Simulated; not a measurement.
# Which transitions make the dielectric constant of AgI?

AgI (space group F4̄3m, No. 216), a = 6.473 Å. The run used r²SCAN, for independent particles, on a mesh of 6 × 6 × 6 k-points, with Gaussian lines of 0.17 eV full width.

By the Kramers–Kronig relation, ε₂ at all energies fixes ε₁ at zero, which with the ions held still is ε∞.

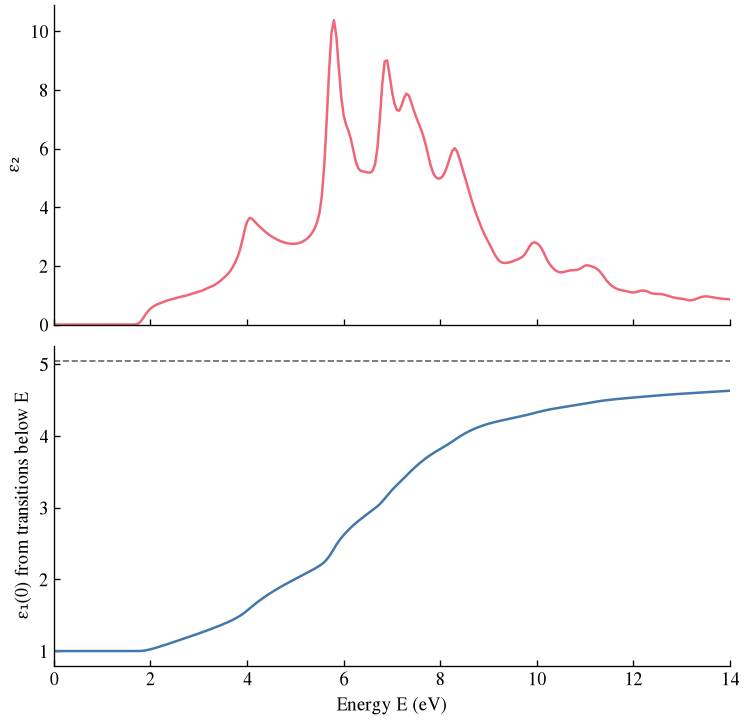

The lower curve adds up the transitions by ε₁(0) = 1 + (2/π) ∫ ε₂(E)/E dE, from zero to the energy on the axis. The dashed line marks where the run's own curve of ε₁ starts, 5.05. Half of what exceeds 1 is reached at 6.7 eV; transitions above 10 eV add 0.72. The integral ends at 4.63; the missing 0.42 belongs to transitions beyond the plot. Weighted with E instead of 1/E, the same integral counts electrons: up to 14 eV it comes to 8.5 electrons for each AgI.

Local fields, left out here, as a rule lower ε∞. The attraction between electron and hole is left out; it would move strength to lower energies. r²SCAN as a rule gives too small a gap, while the missing spin–orbit coupling, sizeable for I, as a rule widens it.

Unless a measurement is named, the values are calculated.

Measured cost: 13 s on 4 threads of Intel Xeon at 2.70GHz, shared host (SCF and optical response, r2SCAN, AgI, 2 atoms, k-mesh 7×7×7, cutoff 500 eV, dense mesh 6×6×6).
